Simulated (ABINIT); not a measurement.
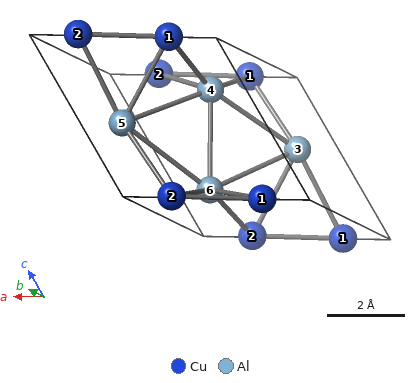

The structure (ball-and-stick view of the cell of the calculation, set on other vectors, seen at an oblique angle; atoms are numbered from 1 in the order of the input). An atom can appear more than once, as a periodic image.

# Single-point calculation, with input and output: Al2Cu

Al2Cu (P1, 6 atoms in the cell), computed with Kohn-Sham DFT of a periodic cell, PBEsol, PseudoDojo NC SR PBEsol v0.4.1 standard, no spin polarisation (ABINIT 10.8.3).

The structure derives from an entry of the Crystallography Open Database.

### Input file
```
# Pseudopotentials
pp_dirpath "./"
pseudos "Cu.upf, Al.upf"

# Structure
acell 3*1.0
rprim
    -5.7324841991     5.7324841991     4.6080971549
     5.7324841991    -5.7324841991     4.6080971549
     5.7324841991     5.7324841991    -4.6080971549
ntypat 2
znucl 29 13
natom 6
typat 1 1 2 2 2 2
xred
     0.2560770000     0.2521720000    -0.0015420000
     0.7380700000     0.7333580000    -0.0079170000
     0.3471610000     0.1639230000     0.4911360000
     0.8490180000     0.3475930000     0.2033520000
     0.6495980000     0.8298110000     0.4966050000
     0.1603590000     0.6664780000     0.8265050000
chkprim 0
chksymtnons 0
tolsym 1.0e-6

# Plane-wave basis
ecut 46.0

# k points
kptopt 1
ngkpt 7 7 7
nshiftk 1
shiftk 0.0 0.0 0.0

# Exchange and correlation
ixc -116133

# Bands and occupations
nband 30
occopt 3
tsmear 0.05 eV

# SCF cycle
nstep 100
tolvrs 1.0e-10

# Output
iomode 3
prtwf 0
prtden 0
prteig 0
prtebands 0
enunit 2
```

Machine: 4 threads of Arm Neoverse V2, 24 GiB of memory available, shared host.

Command:
```bash
mpirun --bind-to none -np 4 abinit run.abi > log 2>&1
```

### Output
```
.Version 10.8.3 of ABINIT
 Symmetries : space group P1 (#  1); Bravais aP (primitive triclinic)
================================================================================
 Values of the parameters that define the memory need of the present run
     intxc =       0    ionmov =       0      iscf =       7    lmnmax =       6
     lnmax =       6     mgfft =      60  mpssoang =       3    mqgrid =    3001
     natom =       6  nloc_mem =       1    nspden =       1   nspinor =       1
    nsppol =       1      nsym =       1    n1xccc =    2501    ntypat =       2
    occopt =       3   xclevel =       2
       mpw =        9050          nfft =      216000          nkpt =         172
================================================================================
================================================================================

--------------------------------------------------------------------------------
------------- Echo of variables that govern the present computation ------------
--------------------------------------------------------------------------------
 -outvars: echo values of preprocessed input variables --------
            acell      1.0000000000E+00  1.0000000000E+00  1.0000000000E+00 Bohr
              amu      6.35460000E+01  2.69815390E+01
          chkprim           0
      chksymtnons           0
             ecut      4.60000000E+01 Hartree
           enunit           2
                       outvar_i_n : Printing only first  50 k-points.
              ixc     -116133
                       outvar_i_n : Printing only first  50 k-points.
         kptrlatt        7    0    0      0    7    0      0    0    7
          kptrlen      6.45133602E+01
            natom           6
            nband          30
            ngfft          60      60      60
             nkpt         172
            nstep         100
             nsym           1
           ntypat           2
                       prtocc : prtvol=0, do not print more k-points.
           occopt           3
           prtden           0
        prtebands           0
           prteig           0
            prtwf           0
            rprim     -5.7324841991E+00  5.7324841991E+00  4.6080971549E+00
                       5.7324841991E+00 -5.7324841991E+00  4.6080971549E+00
                       5.7324841991E+00  5.7324841991E+00 -4.6080971549E+00
          spgroup           1
           tolsym      1.00000000E-06
           tolvrs      1.00000000E-10
           tsmear      1.83746611E-03 Hartree
            typat      1  1  2  2  2  2
                       outvars : Printing only first  50 k-points.
           xangst     -1.6523474489E-02  7.1681604952E-03  1.2431253527E+00
                      -3.8310071474E-02 -9.7223674935E-03  3.6073827801E+00
                       9.3400858237E-01  2.0457135276E+00  4.8643197967E-02
                      -9.0420444489E-01  2.1379410281E+00  2.4220620699E+00
                       2.0531274016E+00  9.5977513136E-01  2.3965675524E+00
                       4.0425149013E+00  9.7189093035E-01  8.0958199945E-04
            xcart     -3.1224841432E-02  1.3545860162E-02  2.3491664567E+00
                      -7.2395542950E-02 -1.8372611858E-02  6.8169654856E+00
                       1.7650204199E+00  3.8658382993E+00  9.1922322046E-02
                      -1.7086987627E+00  4.0401230164E+00  4.5770339720E+00
                       3.8798484907E+00  1.8137121407E+00  4.5288563162E+00
                       7.6392460233E+00  1.8366076826E+00  1.5298882554E-03
             xred      2.5607700000E-01  2.5217200000E-01 -1.5420000000E-03
                       7.3807000000E-01  7.3335800000E-01 -7.9170000000E-03
                       3.4716100000E-01  1.6392300000E-01  4.9113600000E-01
                       8.4901800000E-01  3.4759300000E-01  2.0335200000E-01
                       6.4959800000E-01  8.2981100000E-01  4.9660500000E-01
                       1.6035900000E-01  6.6647800000E-01  8.2650500000E-01
            znucl       29.00000   13.00000

================================================================================

 chkinp: Checking input parameters for consistency.

================================================================================
== DATASET  1 ==================================================================

--- !DatasetInfo
iteration_state: {dtset: 1, }
dimensions: {natom: 6, nkpt: 172, mband: 30, nsppol: 1, nspinor: 1, nspden: 1, mpw: 9050, }
cutoff_energies: {ecut:  46.0, pawecutdg:  -1.0, }
electrons: {nelect:   5.00000000E+01, charge:   0.00000000E+00, occopt:   3.00000000E+00, tsmear:   1.83746611E-03, }
meta: {optdriver: 0, ionmov: 0, optcell: 0, iscf: 7, paral_kgb: 0, }
...

 Real(R)+Recip(G) space primitive vectors, cartesian coordinates (Bohr,Bohr^-1):
 R(1)= -5.7324842  5.7324842  4.6080972  G(1)=  0.0000000  0.0872222  0.1085047
 R(2)=  5.7324842 -5.7324842  4.6080972  G(2)=  0.0872222  0.0000000  0.1085047
 R(3)=  5.7324842  5.7324842 -4.6080972  G(3)=  0.0872222  0.0872222  0.0000000
 Unit cell volume ucvol=  6.0571364E+02 bohr^3
 Angles (23,13,12)=  1.04134279E+02  1.04134279E+02  1.20771101E+02 degrees

 getcut: wavevector=  0.0000  0.0000  0.0000  ngfft=  60  60  60
         ecut(hartree)=     46.000   => boxcut(ratio)=   2.10801

--- Pseudopotential description ------------------------------------------------
- pspini: atom type   1  psp file is ./Cu.upf
12 -116133 2 -1 1492                          pspcod,pspxc,lmax,lloc,mmax
     nproj     2     2     2

- pspini: atom type   2  psp file is ./Al.upf
12 -116133 2 -1 1876                          pspcod,pspxc,lmax,lloc,mmax
     nproj     2     2     2

   2.30050787E+03                                ecore*ucvol(ha*bohr**3)
--------------------------------------------------------------------------------

================================================================================

--- !BeginCycle
iteration_state: {dtset: 1, }
solver: {iscf: 7, nstep: 100, nline: 4, wfoptalg: 0, }
tolerances: {tolvrs: 1.00E-10, }
...

     iter   Etot(hartree)      deltaE(h)  residm     vres2
 ETOT  1  -363.01686483674    -3.630E+02 2.163E-01 1.816E+05
 ETOT  2  -362.30788600269     7.090E-01 2.366E-01 3.088E+05
 ETOT  3  -382.62637336481    -2.032E+01 1.541E-01 6.860E+04
 ETOT  4  -385.89430911333    -3.268E+00 1.372E-01 2.789E+04
 ETOT  5  -387.04114239311    -1.147E+00 1.971E-01 1.365E+04
 ETOT  6  -387.37956347163    -3.384E-01 4.111E-02 9.642E+03
 ETOT  7  -387.58120432398    -2.016E-01 1.431E-02 7.219E+03
 ETOT  8  -388.22724420717    -6.460E-01 2.792E-02 3.402E+01
 ETOT  9  -388.22116941946     6.075E-03 2.183E-02 1.044E+02
 ETOT 10  -388.22867627721    -7.507E-03 2.693E-03 4.897E+01
 ETOT 11  -388.22548120144     3.195E-03 4.178E-03 7.286E+01
 ETOT 12  -388.23352341446    -8.042E-03 1.647E-03 7.680E+00
 ETOT 13  -388.23421682897    -6.934E-04 3.201E-03 2.016E+00
 ETOT 14  -388.23445029880    -2.335E-04 8.776E-04 1.291E-02
 ETOT 15  -388.23445150651    -1.208E-06 1.454E-03 4.526E-03
 ETOT 16  -388.23445207576    -5.692E-07 3.789E-04 8.755E-07
 ETOT 17  -388.23445207665    -8.911E-10 4.357E-04 8.592E-07
 ETOT 18  -388.23445207671    -6.366E-11 3.635E-04 3.179E-07
 ETOT 19  -388.23445207675    -4.354E-11 3.788E-04 1.285E-09
 ETOT 20  -388.23445207674     1.540E-11 4.277E-04 1.104E-09
 ETOT 21  -388.23445207674     3.070E-12 3.992E-04 2.019E-11

 At SCF step   21       vres2   =  2.02E-11 < tolvrs=  1.00E-10 =>converged.

 Cartesian components of stress tensor (hartree/bohr^3)
  sigma(1 1)=  1.16693398E-04  sigma(3 2)=  9.25601649E-06
  sigma(2 2)=  1.23698787E-04  sigma(3 1)= -1.19938764E-05
  sigma(3 3)=  1.08211415E-04  sigma(2 1)= -1.27665145E-05

--- !ResultsGS
iteration_state: {dtset: 1, }
comment   : Summary of ground state results
lattice_vectors:
- [ -5.7324842,   5.7324842,   4.6080972, ]
- [  5.7324842,  -5.7324842,   4.6080972, ]
- [  5.7324842,   5.7324842,  -4.6080972, ]
lattice_lengths: [   9.32509,    9.32509,    9.32509, ]
lattice_angles: [104.134, 104.134, 120.771, ] # degrees, (23, 13, 12)
lattice_volume:   6.0571364E+02
convergence: {deltae:  3.070E-12, res2:  2.019E-11, residm:  3.992E-04, diffor: null, }
etotal    :  -3.88234452E+02
entropy   :   0.00000000E+00
fermie    :   3.07838376E-01
cartesian_stress_tensor: # hartree/bohr^3
- [  1.16693398E-04,  -1.27665145E-05,  -1.19938764E-05, ]
- [ -1.27665145E-05,   1.23698787E-04,   9.25601649E-06, ]
- [ -1.19938764E-05,   9.25601649E-06,   1.08211415E-04, ]
pressure_GPa:  -3.4188E+00
xred      :
- [  2.5608E-01,   2.5217E-01,  -1.5420E-03, Cu]
- [  7.3807E-01,   7.3336E-01,  -7.9170E-03, Cu]
- [  3.4716E-01,   1.6392E-01,   4.9114E-01, Al]
- [  8.4902E-01,   3.4759E-01,   2.0335E-01, Al]
- [  6.4960E-01,   8.2981E-01,   4.9661E-01, Al]
- [  1.6036E-01,   6.6648E-01,   8.2651E-01, Al]
cartesian_forces: # hartree/bohr
- [  5.40220065E-04,  -3.51145573E-03,  -1.01015068E-02, ]
- [  4.50779941E-03,   7.79649581E-04,   1.16866430E-02, ]
- [  7.37845102E-04,   1.21506621E-03,  -6.61454836E-03, ]
- [ -6.86471634E-03,  -3.40513547E-03,   9.86693587E-04, ]
- [  1.89199307E-03,   1.30680133E-03,   4.87229487E-03, ]
- [ -8.13141310E-04,   3.61507408E-03,  -8.29576242E-04, ]
force_length_stats: {min:   3.79712472E-03, max:   1.25501288E-02, mean:   7.82244081E-03, }
...

 Integrated electronic density in atomic spheres:
 ------------------------------------------------
 Atom  Sphere_radius  Integrated_density
    1        2.00000         17.38978158
    2        2.00000         17.38940372
    3        2.00000          0.87006201
    4        2.00000          0.86358686
    5        2.00000          0.86625064
    6        2.00000          0.87313338
================================================================================

 ----iterations are completed or convergence reached----

 Mean square residual over all n,k,spin=   41.511E-08; max=  39.916E-05
 reduced coordinates (array xred) for    6 atoms
       0.256077000000      0.252172000000     -0.001542000000
       0.738070000000      0.733358000000     -0.007917000000
       0.347161000000      0.163923000000      0.491136000000
       0.849018000000      0.347593000000      0.203352000000
       0.649598000000      0.829811000000      0.496605000000
       0.160359000000      0.666478000000      0.826505000000
 rms dE/dt=  3.7098E-02; max dE/dt=  6.9774E-02; dE/dt below (all hartree)
    1       0.069773794204      0.023323790532     -0.029515799514
    2      -0.032482724369     -0.075223513118      0.023543332283
    3       0.027743720923      0.033217377059     -0.041675150848
    4      -0.024379870754      0.015286445923      0.063418906997
    5      -0.019098503869     -0.025805377395      0.004115333606
    6      -0.021563004941      0.029208675775     -0.019884439368

 cartesian coordinates (angstrom) at end:
    1     -0.01652347448893     0.00716816049520     1.24312535265667
    2     -0.03831007147433    -0.00972236749348     3.60738278005276
    3      0.93400858237413     2.04571352762920     0.04864319796700
    4     -0.90420444489411     2.13794102806740     2.42206206985688
    5      2.05312740162423     0.95977513135687     2.39656755237417
    6      4.04251490129117     0.97189093034875     0.00080958199945

 cartesian forces (hartree/bohr) at end:
    1      0.00054022006474    -0.00351145572906    -0.01010150682723
    2      0.00450779941372     0.00077964958129     0.01168664297446
    3      0.00073784510203     0.00121506620571    -0.00661454836325
    4     -0.00686471634266    -0.00340513546679     0.00098669358741
    5      0.00189199307176     0.00130680133319     0.00487229487031
    6     -0.00081314130959     0.00361507407565    -0.00082957624170
 frms,max,avg= 4.8366598E-03 1.1686643E-02  -1.393E-07  6.405E-08 -1.465E-08 h/b

 cartesian forces (eV/Angstrom) at end:
    1      0.02777923263971    -0.18056631356220    -0.51944036603447
    2      0.23180036577902     0.04009119340435     0.60095134401197
    3      0.03794152064950     0.06248121646050    -0.34013375249130
    4     -0.35299790721732    -0.17509910585783     0.05073782426446
    5      0.09729019546699     0.06719842637894     0.25054347575578
    6     -0.04181340731789     0.18589458317625    -0.04265852550645
 frms,max,avg= 2.4871105E-01 6.0095134E-01  -7.163E-06  3.293E-06 -7.532E-07 e/A
 length scales=  1.000000000000  1.000000000000  1.000000000000 bohr
              =  0.529177210544  0.529177210544  0.529177210544 angstroms
 Fermi (or HOMO) energy (hartree) =   0.30784   Average Vxc (hartree)=  -0.39945
 Eigenvalues (hartree) for nkpt= 172  k points:
 kpt#   1, nband= 30, wtk=  0.00292, kpt=  0.0000  0.0000  0.0000 (reduced coord)
  -3.86159   -3.86120   -2.30259   -2.30241   -2.30206   -2.30184   -2.30179   -2.29836
  -0.09026    0.11119    0.11857    0.11895    0.12076    0.15392    0.15865    0.17027
   0.18029    0.19086    0.19128    0.19647    0.19709    0.23049    0.25429    0.25878
   0.26400    0.27686    0.29204    0.30667    0.35949    0.36467
      occupation numbers for kpt#   1
   2.00000    2.00000    2.00000    2.00000    2.00000    2.00000    2.00000    2.00000
   2.00000    2.00000    2.00000    2.00000    2.00000    2.00000    2.00000    2.00000
   2.00000    2.00000    2.00000    2.00000    2.00000    2.00000    2.00000    2.00000
   2.00000    2.00000    1.99963    1.30872    0.00000    0.00000
 prteigrs : prtvol=0 or 1, do not print more k-points.

 Fermi (or HOMO) energy (eV) =   8.37671   Average Vxc (eV)= -10.86956
 Eigenvalues (   eV  ) for nkpt= 172  k points:
 kpt#   1, nband= 30, wtk=  0.00292, kpt=  0.0000  0.0000  0.0000 (reduced coord)
-105.07919 -105.06866  -62.65654  -62.65180  -62.64230  -62.63615  -62.63479  -62.54169
  -2.45621    3.02563    3.22636    3.23667    3.28603    4.18846    4.31702    4.63320
   4.90598    5.19354    5.20492    5.34632    5.36299    6.27196    6.91963    7.04172
   7.18377    7.53374    7.94676    8.34480    9.78215    9.92320
 prteigrs : prtvol=0 or 1, do not print more k-points.

--- !EnergyTerms
iteration_state     : {dtset: 1, }
comment             : Components of total free energy in Hartree
kinetic             :  1.76824133603426E+02
hartree             :  1.88418803305237E+02
xc                  : -5.05110921485754E+01
Ewald energy        : -1.67519081533189E+02
psp_core            :  3.79801234407029E+00
local_psp           : -4.74275517895863E+02
non_local_psp       : -6.49693410513400E+01
internal            : -3.88234083376234E+02
'-kT*entropy'       : -3.68700501483236E-04
total_energy        : -3.88234452076736E+02
total_energy_eV     : -1.05643976294569E+04
band_energy         : -3.78640763348457E+01
...

 Cartesian components of stress tensor (hartree/bohr^3)
  sigma(1 1)=  1.16693398E-04  sigma(3 2)=  9.25601649E-06
  sigma(2 2)=  1.23698787E-04  sigma(3 1)= -1.19938764E-05
  sigma(3 3)=  1.08211415E-04  sigma(2 1)= -1.27665145E-05

-Cartesian components of stress tensor (GPa)         [Pressure= -3.4188E+00 GPa]
- sigma(1 1)=  3.43323829E+00  sigma(3 2)=  2.72321407E-01
- sigma(2 2)=  3.63934398E+00  sigma(3 1)= -3.52872028E-01
- sigma(3 3)=  3.18368974E+00  sigma(2 1)= -3.75603825E-01

== END DATASET(S) ==============================================================
================================================================================

 -outvars: echo values of variables after computation  --------
            acell      1.0000000000E+00  1.0000000000E+00  1.0000000000E+00 Bohr
           etotal     -3.8823445208E+02
            fcart      5.4022006474E-04 -3.5114557291E-03 -1.0101506827E-02
                       4.5077994137E-03  7.7964958129E-04  1.1686642974E-02
                       7.3784510203E-04  1.2150662057E-03 -6.6145483633E-03
                      -6.8647163427E-03 -3.4051354668E-03  9.8669358741E-04
                       1.8919930718E-03  1.3068013332E-03  4.8722948703E-03
                      -8.1314130959E-04  3.6150740757E-03 -8.2957624170E-04
            rprim     -5.7324841991E+00  5.7324841991E+00  4.6080971549E+00
                       5.7324841991E+00 -5.7324841991E+00  4.6080971549E+00
                       5.7324841991E+00  5.7324841991E+00 -4.6080971549E+00
           strten      1.1669339776E-04  1.2369878749E-04  1.0821141470E-04
                       9.2560164854E-06 -1.1993876438E-05 -1.2766514515E-05
           xangst     -1.6523474489E-02  7.1681604952E-03  1.2431253527E+00
                      -3.8310071474E-02 -9.7223674935E-03  3.6073827801E+00
                       9.3400858237E-01  2.0457135276E+00  4.8643197967E-02
                      -9.0420444489E-01  2.1379410281E+00  2.4220620699E+00
                       2.0531274016E+00  9.5977513136E-01  2.3965675524E+00
                       4.0425149013E+00  9.7189093035E-01  8.0958199945E-04
             xred      2.5607700000E-01  2.5217200000E-01 -1.5420000000E-03
                       7.3807000000E-01  7.3335800000E-01 -7.9170000000E-03
                       3.4716100000E-01  1.6392300000E-01  4.9113600000E-01
                       8.4901800000E-01  3.4759300000E-01  2.0335200000E-01
                       6.4959800000E-01  8.2981100000E-01  4.9660500000E-01
                       1.6035900000E-01  6.6647800000E-01  8.2650500000E-01
 Calculation completed.
```

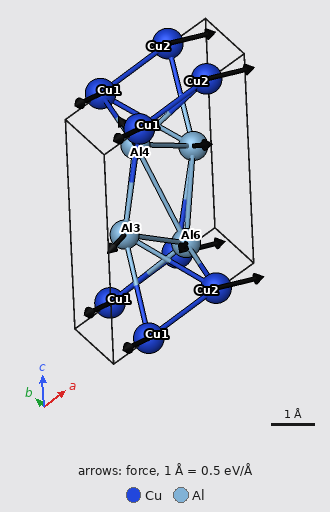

Forces on the atoms as black arrows (ball-and-stick view of the cell of the calculation, set on other vectors, seen slightly off an axis; atoms are numbered from 1 in the order of the input). The largest act on Cu2 (0.65 eV/Å); Cu1 (0.55 eV/Å); Al4 (0.40 eV/Å); Al3 (0.35 eV/Å), among others. The geometry is not a stationary point of this energy.

### Key numbers

| quantity | value |
| --- | --- |
| outcome | converged |
| space group (tolerance 0.01 Å) | P1 (1) |
| electrons treated | 50 |
| free energy | −10564.3976 eV |
| Fermi energy | 8.377 eV |
| gap on the k-point mesh | none (metallic) |
| pressure | −3.42 GPa |
| largest force (length of the vector) | 0.645 eV/Å |
| wall time | 14 min (CPU time 55 min) |
| peak memory | 1.2 GiB |
